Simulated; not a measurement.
## FeCo3: single-point calculation

FeCo3 (P4/mmm, 4 atoms in the cell), computed with DFT PBE, scalar-relativistic, plane waves, PAW, PAW set soft_1, spin-polarised.

The structure derives from a Materials Project entry. Figures and captions count atoms from 1; the log counts them from 0 in places.

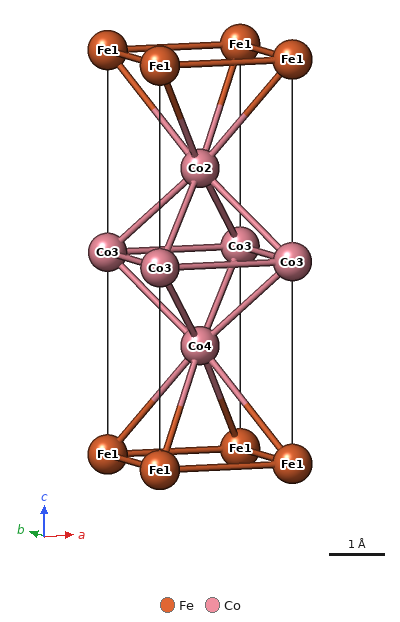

**Figure 1.** The structure as given in the input (ball-and-stick view of the cell of the calculation, seen slightly off an axis; atoms are numbered from 1 in the order of the input). Near neighbours in the crystal (not all of them lie inside the picture): Fe has 8 Co at 2.79 Å and 4 Fe at 2.61 Å; Co has 8 Co at 2.47 to 2.61 Å and 4 Fe at 2.79 Å; Co has 12 Co at 2.47 to 2.61 Å.

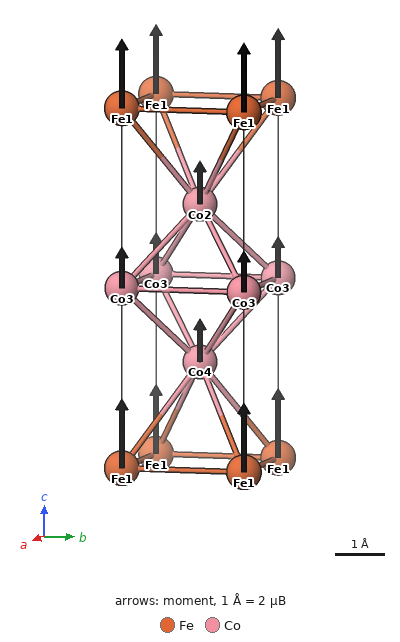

**Figure 2.** Magnetic moments of the sites as black arrows (ball-and-stick view of the cell of the calculation, seen slightly off an axis; atoms are numbered from 1 in the order of the input); small moments hardly show. The run is collinear, so the axis drawn is arbitrary. Site moments: Fe1 (2.91 μB); Co2, Co4 (1.82 μB); Co3 (1.74 μB). They are counted near the atoms and needn't add up to the moment of the cell.

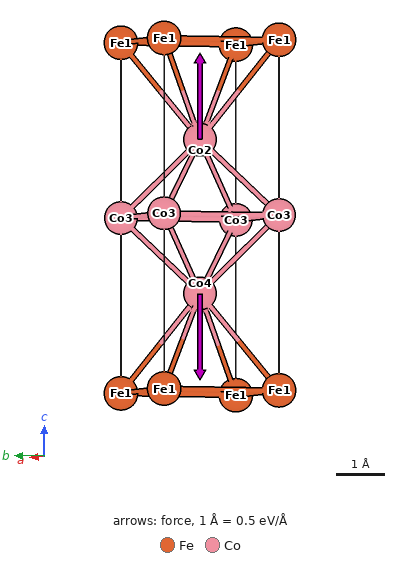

**Figure 3.** Forces on the atoms as pink arrows (ball-and-stick view of the cell of the calculation, seen at an oblique angle; atoms are numbered from 1 in the order of the input). The largest act on Co2, Co4 (0.93 eV/Å). The geometry is not a stationary point of this energy.

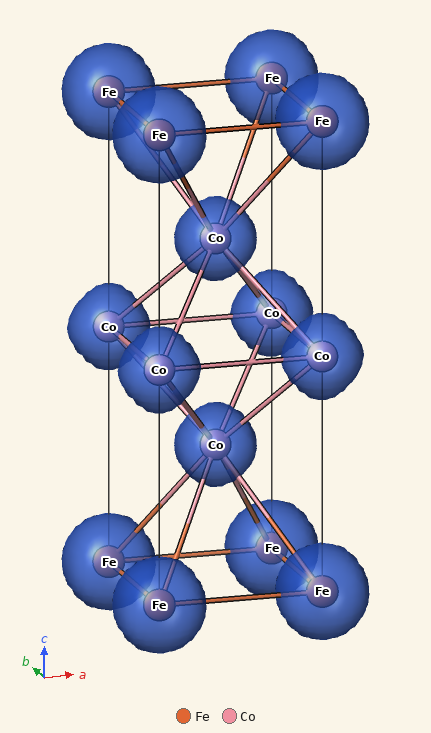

**Figure 4.** Isosurface of the magnetisation density (up minus down) at +0.4 e/Å³ (blue), seen slightly off an axis. Sticks mark near contacts. The outline is the cell set on symmetry axes. The cell of the calculation (4 atoms) carries 8.0 μB net. Core electrons are frozen (PAW), so the fields are smoothed inside the atomic spheres.

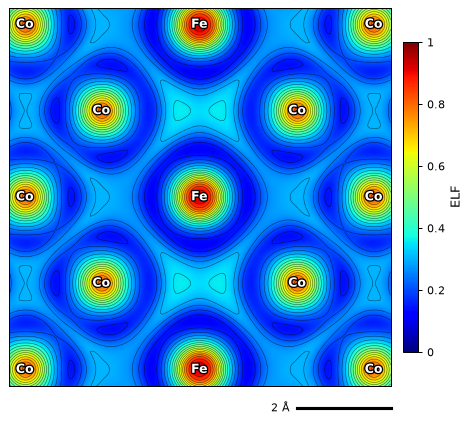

**Figure 5.** ELF on the (11̄0) plane of the conventional cell. Atoms in the plane: Fe and Co. Co–Co (2.47 Å): the ELF is about 0.25 at the midpoint; no localised pair between them. Fe–Co (2.79 Å): the ELF is about 0.30 at the midpoint (no shared electron pair). The strong features right at Fe and Co lie inside the PAW spheres (semicore, d or f shells) and say nothing about bonding.

These pictures come from the run below.

### The input
```yaml
crystal:
  lattice:
    - [2.6091330662, 0.0, 0.0]
    - [0.0, 2.6091330662, 0.0]
    - [0.0, 0.0, 7.458749604]
  atoms:
    - { symbol: Fe, position: [0.0, 0.0, 0.0], spin: 2.82 }
    - { symbol: Co, position: [0.5, 0.5, 0.719309447], spin: 1.86 }
    - { symbol: Co, position: [0.0, 0.0, 0.5], spin: 1.92 }
    - { symbol: Co, position: [0.5, 0.5, 0.280690553], spin: 1.86 }
basis:
  ecutwfc: 520.0
kpoints:
  mp_grid: { grid: [16, 16, 6] }
hamiltonian:
  xc: pbe
  pseudopotentials: { kind: paw, paw: { folder: soft_1 } }
scf:
  occupations: { method: gaussian, width: 0.15 }
output:
  forces: true
  stress: true
  eigenvalues: true
  populations: true
  write_density: true
  write_potential: true
  elf: true
  volumetric_format: npy
magnetization:
  spin_polarized: true
```

Command:
```bash
dft run input.yaml --threads 4 --pin off --max-ram 8192MiB --backend cpu --events-out ev --progress --plain --runs-dir out
```

### Log
```
Engine: dft, aarch64-unknown-linux-gnu
Pseudopotentials: kind: paw
Pseudopotential: Fe, paw, valence charge 16, recommended cutoff 420 eV (normal), [file]
Pseudopotential: Co, paw, valence charge 17, recommended cutoff 420 eV (normal), [file]
Functional definition: PBE
  parameter kappa = 0.804
  parameter beta = 0.06672455060314922
  exchange = pbe_x(kappa = kappa, mu = beta*pi^2/3)
  correlation = pbe_c(beta = beta)
Crystal: 4 atoms, lattice volume = 50.776 Å³
Basis set: ecut = 520 eV, 1359 PW (Γ), exchange–correlation on 40×40×120 points (8 copies of the dense FFT grid, shifted against one another)
Bands: 46, of which v1, the nominal top of the filled ones, is band 34 counted from 1 (33 counted from 0)
Symmetry: 16 space group operations
Space group: P4/mmm (ITA 123), of the structure as read, at distance tolerance 3.7e-5 Å
Magnetic group: BNS 123.339 (UNI 999), of the structure as read, at distance tolerance 3.7e-5 Å
k-points: 180 of 1536
Non-local potential: Fe, projectors of the file, l = 0: 3, l = 1: 2, l = 2: 3, l = 3: 1
Non-local potential: Co, projectors of the file, l = 0: 3, l = 1: 2, l = 2: 3, l = 3: 1
PAW form: soft (Blöchl's): semilocal exchange-correlation on the pseudo side does not see the compensation charge
PAW one-centre angular grid: Fe, 590 points (default); XC on 64 Gauss nodes
PAW one-centre angular grid: Co, 590 points (default); XC on 64 Gauss nodes
Initial density: superposition of atomic densities (chi_scale 0.1, normalization cell)
Starting moments: Σ|m| = 8.46 μB on 4 of 4 sites
Initial wavefunctions: pseudopotential atomic-orbital guess
Functional: x = pbe(κ = 0.804, μ = 0.2195149727645171), c = pbe(β = 0.06672455060314922)
SCF iter   1: F=—  HF=-19857.106262 eV  |F-HF|=—  |Δ(HF+E_count)|=         —  Δρ=7.58e-2 (↑1.70e-2 ↓7.58e-2)  dr2=2.33e0  dr2_m=7.80e-1  M=8.451 μB ∫|m|=8.742 μB  β_m=0.30  ethr=3.10e-3  ⟨swp⟩=5.4  Hψ=53213  notcnv=0  defer=213
Mixer restart at iter 1: flushing history
preconditioner: auto → Kerker (q_TF=auto, 2.857 Å⁻¹)  [metal: Δε(μ)=0.002 eV  Ē_g=7.965 eV  σ=0.150 eV  W_gap=0.01  n_scr=18 (ndim 8)  ℏωp=30.8 eV  f_vac=0.000  D(μ)=3.90/eV (n_scr^D=48)]
spin=Collinear: Kerker preconditioning applied to the charge; magnetization (m = ρ↑ − ρ↓) channel mixes plain (no charge-response kernel on spin).
SCF iter   2: F=—  HF=-19856.394676 eV  |F-HF|=—  |Δ(HF+E_count)|=   7.12e-1  Δρ=3.90e-2 (↑3.30e-2 ↓3.90e-2)  dr2=9.50e-1  dr2_m=5.04e-1  M=8.408 μB ∫|m|=8.786 μB  β_m=0.41  ethr=3.10e-3  ⟨swp⟩=2.4  Hψ=25758  notcnv=0  defer=1554
SCF iter   3: F=—  HF=-19857.293789 eV  |F-HF|=—  |Δ(HF+E_count)|=   8.99e-1  Δρ=2.77e-2 (↑2.77e-2 ↓2.16e-2)  dr2=8.43e-1  dr2_m=1.89e-1  M=8.277 μB ∫|m|=8.751 μB  β_m=0.71  ethr=1.42e-3  ⟨swp⟩=2.0  Hψ=19157  notcnv=0  defer=1554
SCF iter   4: F=—  HF=-19858.389069 eV  |F-HF|=—  |Δ(HF+E_count)|=    1.10e0  Δρ=1.90e-2 (↑1.63e-2 ↓1.90e-2)  dr2=8.30e-1  dr2_m=2.80e-3  M=8.006 μB ∫|m|=8.655 μB  β_m=0.71  ethr=1.26e-3  ⟨swp⟩=2.4  Hψ=22671  notcnv=0  defer=1580
SCF iter   5: F=—  HF=-19858.360428 eV  |F-HF|=—  |Δ(HF+E_count)|=   2.86e-2  Δρ=1.04e-2 (↑9.53e-3 ↓1.04e-2)  dr2=1.20e-1  dr2_m=9.01e-3  M=7.990 μB ∫|m|=8.666 μB  β_m=0.58  ethr=1.24e-3  ⟨swp⟩=2.3  Hψ=22647  notcnv=0  defer=1564
SCF iter   6: F=—  HF=-19858.358152 eV  |F-HF|=—  |Δ(HF+E_count)|=   2.28e-3  Δρ=5.83e-3 (↑3.32e-3 ↓5.83e-3)  dr2=1.07e-2  dr2_m=8.60e-3  M=7.987 μB ∫|m|=8.668 μB  β_m=0.79  ethr=1.79e-4  ⟨swp⟩=2.0  Hψ=28587  notcnv=0  defer=1576
SCF iter   7: F=—  HF=-19858.367153 eV  |F-HF|=—  |Δ(HF+E_count)|=   9.00e-3  Δρ=5.66e-3 (↑2.79e-3 ↓5.66e-3)  dr2=2.41e-2  dr2_m=1.50e-3  M=7.985 μB ∫|m|=8.688 μB  β_m=0.79  ethr=1.60e-5  ⟨swp⟩=2.5  Hψ=30075  notcnv=0  defer=1577
SCF iter   8: F=—  HF=-19858.364198 eV  |F-HF|=—  |Δ(HF+E_count)|=   2.96e-3  Δρ=2.07e-3 (↑9.73e-4 ↓2.07e-3)  dr2=2.69e-3  dr2_m=2.79e-4  M=7.990 μB ∫|m|=8.692 μB  β_m=0.79  ethr=1.60e-5  ⟨swp⟩=2.0  Hψ=30264  notcnv=0  defer=1577
SCF iter   9: F=—  HF=-19858.364000 eV  |F-HF|=—  |Δ(HF+E_count)|=   1.98e-4  Δρ=9.31e-4 (↑5.33e-4 ↓9.31e-4)  dr2=8.59e-4  dr2_m=5.58e-5  M=7.986 μB ∫|m|=8.687 μB  β_m=0.90  ethr=4.02e-6  ⟨swp⟩=2.1  Hψ=22315  notcnv=0  defer=1577
SCF iter  10: F=—  HF=-19858.364215 eV  |F-HF|=—  |Δ(HF+E_count)|=   2.15e-4  Δρ=3.03e-4 (↑1.30e-4 ↓3.03e-4)  dr2=8.22e-5  dr2_m=7.60e-6  M=7.983 μB ∫|m|=8.686 μB  β_m=0.95  ethr=1.28e-6  ⟨swp⟩=2.0  Hψ=21665  notcnv=0  defer=1577
SCF iter  11: F=—  HF=-19858.364223 eV  |F-HF|=—  |Δ(HF+E_count)|=   7.36e-6  Δρ=8.38e-5 (↑8.38e-5 ↓4.90e-5)  dr2=6.93e-6  dr2_m=7.60e-7  M=7.984 μB ∫|m|=8.687 μB  β_m=0.91  ethr=1.23e-7  ⟨swp⟩=2.0  Hψ=20593  notcnv=0  defer=1577
SCF iter  12: F=—  HF=-19866.512884 eV  |F-HF|=—  |Δ(HF+E_count)|=         —  Δρ=4.10e-1 (↑4.10e-1 ↓4.03e-1)  dr2=2.60e-2  dr2_m=7.68e1  M=-1.841 μB ∫|m|=7.425 μB  β_m=1.00  ethr=1.03e-8  ⟨swp⟩=2.0  Hψ=22265  notcnv=0  defer=1577
Mixer restart at iter 12: flushing history
SCF iter  13: F=—  HF=-19857.915399 eV  |F-HF|=—  |Δ(HF+E_count)|=    8.60e0  Δρ=3.99e-2 (↑1.35e-2 ↓3.99e-2)  dr2=2.64e-1  dr2_m=3.28e-1  M=-1.975 μB ∫|m|=7.847 μB  β_m=0.91  ethr=7.46e-5  ⟨swp⟩=3.6  Hψ=40015  notcnv=0  defer=1577
SCF iter  14: F=—  HF=-19858.002328 eV  |F-HF|=—  |Δ(HF+E_count)|=   8.69e-2  Δρ=3.38e-2 (↑3.38e-2 ↓1.46e-2)  dr2=6.44e-1  dr2_m=7.30e-2  M=-2.222 μB ∫|m|=7.977 μB  β_m=0.84  ethr=7.46e-5  ⟨swp⟩=2.7  Hψ=36700  notcnv=0  defer=1530
SCF iter  15: F=—  HF=-19857.946344 eV  |F-HF|=—  |Δ(HF+E_count)|=   5.60e-2  Δρ=2.18e-2 (↑9.48e-3 ↓2.18e-2)  dr2=2.99e-1  dr2_m=1.90e-2  M=-2.108 μB ∫|m|=8.018 μB  β_m=0.73  ethr=7.46e-5  ⟨swp⟩=3.0  Hψ=37149  notcnv=0  defer=1524
SCF iter  16: F=—  HF=-19857.864130 eV  |F-HF|=—  |Δ(HF+E_count)|=   8.22e-2  Δρ=7.60e-3 (↑2.81e-3 ↓7.60e-3)  dr2=1.94e-2  dr2_m=6.97e-3  M=-2.220 μB ∫|m|=8.078 μB  β_m=0.70  ethr=7.46e-5  ⟨swp⟩=2.0  Hψ=32503  notcnv=0  defer=1524
SCF iter  17: F=—  HF=-19857.855337 eV  |F-HF|=—  |Δ(HF+E_count)|=         —  Δρ=1.78e-3 (↑1.78e-3 ↓1.19e-3)  dr2=3.24e-3  dr2_m=8.21e-4  M=-2.250 μB ∫|m|=8.083 μB  ethr=2.90e-5  ⟨swp⟩=2.0  Hψ=27633  notcnv=0  defer=1524
Mixer restart at iter 17: flushing history
SCF iter  18: F=—  HF=-19858.364222 eV  |F-HF|=—  |Δ(HF+E_count)|=         —  Δρ=7.84e-5 (↑1.74e-5 ↓7.84e-5)  dr2=4.02e-6  dr2_m=4.87e-7  M=7.984 μB ∫|m|=8.688 μB  β_m=0.70  ethr=1.03e-8  ⟨swp⟩=3.7  Hψ=46127  notcnv=0  defer=538
SCF iter  19: F=—  HF=-19858.364223 eV  |F-HF|=—  |Δ(HF+E_count)|=   2.85e-7  Δρ=8.79e-5 (↑5.11e-5 ↓8.79e-5)  dr2=6.20e-6  dr2_m=1.80e-7  M=7.984 μB ∫|m|=8.687 μB  β_m=0.51  ethr=5.99e-9  ⟨swp⟩=2.2  Hψ=27644  notcnv=0  defer=539
SCF iter  20: F=—  HF=-19858.364222 eV  |F-HF|=—  |Δ(HF+E_count)|=   4.90e-7  Δρ=3.71e-5 (↑1.39e-5 ↓3.71e-5)  dr2=8.85e-7  dr2_m=6.89e-8  M=7.984 μB ∫|m|=8.687 μB  β_m=0.67  ethr=5.99e-9  ⟨swp⟩=2.0  Hψ=21597  notcnv=0  defer=538
SCF iter  21: F=—  HF=-19858.364222 eV  |F-HF|=—  |Δ(HF+E_count)|=   6.43e-8  Δρ=2.07e-5 (↑5.15e-6 ↓2.07e-5)  dr2=2.67e-7  dr2_m=2.99e-8  M=7.984 μB ∫|m|=8.687 μB  β_m=0.83  ethr=1.32e-9  ⟨swp⟩=1.2  Hψ=17161  notcnv=0  defer=538
SCF iter  22: F=—  HF=-19858.364222 eV  |F-HF|=—  |Δ(HF+E_count)|=   2.58e-8  Δρ=7.26e-6 (↑3.11e-6 ↓7.26e-6)  dr2=4.07e-8  dr2_m=3.60e-9  M=7.984 μB ∫|m|=8.687 μB  β_m=0.67  ethr=3.99e-10  ⟨swp⟩=1.8  Hψ=19481  notcnv=0  defer=538
SCF iter  23: F=—  HF=-19858.364222 eV  |F-HF|=—  |Δ(HF+E_count)|=   2.10e-9  Δρ=1.47e-5 (↑2.56e-6 ↓1.47e-5)  dr2=1.66e-7  dr2_m=1.85e-8  M=7.984 μB ∫|m|=8.687 μB  β_m=0.66  ethr=6.07e-11  ⟨swp⟩=2.0  Hψ=21380  notcnv=0  defer=538
SCF iter  24: F=-19858.364222 eV  HF=-19858.364222 eV  |F-HF|=6.59e-9  |Δ(HF+E_count)|=   5.62e-9  Δρ=3.03e-6 (↑7.59e-7 ↓3.03e-6)  dr2=7.37e-9  dr2_m=6.62e-10  M=7.984 μB ∫|m|=8.687 μB  ethr=6.07e-11  ⟨swp⟩=9.7  Hψ=102857  notcnv=0
SCF 1 converged in 24 iterations: F = -19858.364222 eV  dr2 = 7.37e-9
  greatest PAW one-centre occupation: 1.001 electrons in one spin orbital (limit 2), on the Fe atom at site 0 (counted from 0), in its partial waves of l = 1
SCF converged after 24 iterations
Magnetization: 7.9837 μB (37.4919 up, 29.5081 down)
Absolute magnetization: 8.6925 μB (∫|ρ↑−ρ↓|, with the PAW one-centre terms)
Spin contamination: 0.1729 ħ² per cell (⟨S²⟩ above its minimum at these occupations)
Per-site moments (μB) at R_I (Å): [(2.90741309576617, 1.0762673898075001), (1.8247389736508344, 1.0170902576937553), (1.7448593559055696, 1.0170902576937553), (1.8247389736508344, 1.0170902576937555)]
Free energy (F): -19858.364222 eV
Harris-Foulkes:  -19858.364222 eV  (|F-HF|=6.59e-9)
Internal energy: -19858.318038 eV  (E = F + TS)
E sigma→0 (E₀):  -19858.341130 eV
Entropy (-TS):   -0.046184 eV (-11.546 meV/atom)
Fermi energy:    15.780454 eV
--- Per-component energies (eV) ---
  E_band       = -1138.775463
  E_kinetic    = 1193.911939
  E_local      = -11335.975066  (includes V_loc(G=0)·N_el)
  E_nonlocal   = 1596.224214
  E_hartree    = 4944.746251
  E_xc         = -382.194096
  E_vxc        = -491.247003  (∫ρ·V_xc dr)
  E_paw        = -6098.727209  (= ΣΔE_a)
  E_vpaw       = -1991.178295  (= ΣTr[D̂ρ^β])
  E_aug_tail   = -0.001055  (compensation charges beyond the density's cutoff)
  E_ewald      = -9776.303016
  E_smearing   = -0.046184  (= −TS)
  E_closure    = 0.000000  (closes the sum)
  Σ components = -19858.364222   (vs F -19858.364222, Δ=0.00e0)
--- Forces (eV/Å), atoms counted from 1 ---
  atom   1  Fe    -0.00000000     0.00000000     0.00000000
  atom   2  Co     0.00000000     0.00000000     0.93283672
  atom   3  Co    -0.00000000    -0.00000000     0.00000000
  atom   4  Co     0.00000000     0.00000000    -0.93283672
  max |Σ_I F_I| component: 5.92e-30 eV/Å
--- Stress (GPa, compression-positive) ---
      -15.728447       0.000000       0.000000
        0.000000     -15.728447       0.000000
        0.000000       0.000000     -15.544005
  P = ⅓ Tr σ = -15.6670 GPa (-156.670 kbar)
--- Band table (eV; the first three rows and the last of 360) ---
  k-point 0 ↑: bands = ["-80.4089", "-80.3696", "-80.3494", "-72.8430", "-43.7634", "-43.6271", "-43.6271", "-43.5950", "-43.5842", "-43.5842", "-43.5354", "-43.5178", "-43.5178", "-38.9736", "-38.7422", "-38.7422", "7.4058", "10.0436", "10.0748", "10.9483", "11.4038", "12.3682", "12.3722", "13.1050", "13.1050", "13.2389", "13.2777", "13.4916", "13.8524", "13.9311", "13.9311", "13.9458", "13.9458", "14.1857", "14.2416", "14.3464", "14.7264", "14.9918", "14.9918", "18.1328", "23.2591", "29.1033", "29.1033", "33.0620", "33.1161", "33.1161"]
  k-point 1 ↑: bands = ["-80.4089", "-80.3696", "-80.3494", "-72.8430", "-43.7634", "-43.6271", "-43.6271", "-43.5951", "-43.5842", "-43.5842", "-43.5354", "-43.5178", "-43.5178", "-38.9736", "-38.7422", "-38.7422", "7.4743", "9.4358", "10.5775", "10.9804", "11.4138", "12.2169", "12.5305", "13.1193", "13.1193", "13.2606", "13.2804", "13.6197", "13.7518", "13.7518", "13.8554", "14.1413", "14.1413", "14.2173", "14.2194", "14.3693", "14.7228", "14.9601", "14.9601", "17.6408", "23.8757", "29.2159", "29.2159", "31.5338", "32.0621", "32.0621"]
  k-point 2 ↑: bands = ["-80.4089", "-80.3696", "-80.3494", "-72.8430", "-43.7634", "-43.6271", "-43.6271", "-43.5952", "-43.5842", "-43.5842", "-43.5353", "-43.5178", "-43.5178", "-38.9736", "-38.7422", "-38.7422", "7.6568", "8.8771", "10.8137", "11.0901", "11.4358", "12.1013", "12.6640", "13.1537", "13.1537", "13.2206", "13.3478", "13.6083", "13.6083", "13.8617", "13.8668", "14.1872", "14.3273", "14.3273", "14.4030", "14.4892", "14.7149", "14.8806", "14.8806", "16.6218", "25.2498", "29.5266", "29.5266", "29.6049", "31.1643", "31.1643"]
  k-point 179 ↓: bands = ["-78.2315", "-78.1330", "-78.1328", "-69.4492", "-41.6503", "-41.6503", "-41.5632", "-41.5094", "-41.5094", "-41.4569", "-41.4569", "-41.4339", "-41.4301", "-35.6369", "-35.6369", "-35.5843", "12.2413", "12.5405", "12.9181", "12.9181", "13.0480", "13.5921", "13.6338", "13.6338", "15.5234", "15.5234", "15.6361", "15.6361", "16.5077", "16.5839", "16.6750", "16.8590", "16.8617", "16.8827", "17.1406", "17.9766", "19.8011", "19.8011", "20.6241", "20.6241", "25.0554", "25.0981", "25.1772", "25.2851", "26.1085", "26.1085"]
--- Löwdin populations: 4 sites ---
  site symbol       q [e]    m [muB]
     0     Fe     15.7098     2.9587
     1     Co     16.7698     1.8068
     2     Co     16.7988     1.7335
     3     Co     16.7698     1.8068
  spilling = 0.014207 (of n_electrons = 67.000000)
```

### Summary

```csv
quantity,value
outcome,converged
space group (tolerance 0.01 Å),P4/mmm (123)
electrons treated,67
free energy,−19858.3642 eV
Fermi energy,15.780 eV
gap on the k-point mesh,none (metallic)
net moment of the cell,7.98 μB
integrated absolute moment,8.69 μB
pressure,−15.67 GPa
largest force (length of the vector),0.933 eV/Å
hardware,"4 threads of Arm Neoverse V1, 24 GiB of memory available, shared host"
wall time,44 s (CPU time 2.8 min)
peak memory,1.3 GiB
```

### Notes

The electronic state found may not be the lowest one. The cell is under a tension of 15.7 GPa at this level, so it is not at its equilibrium volume.
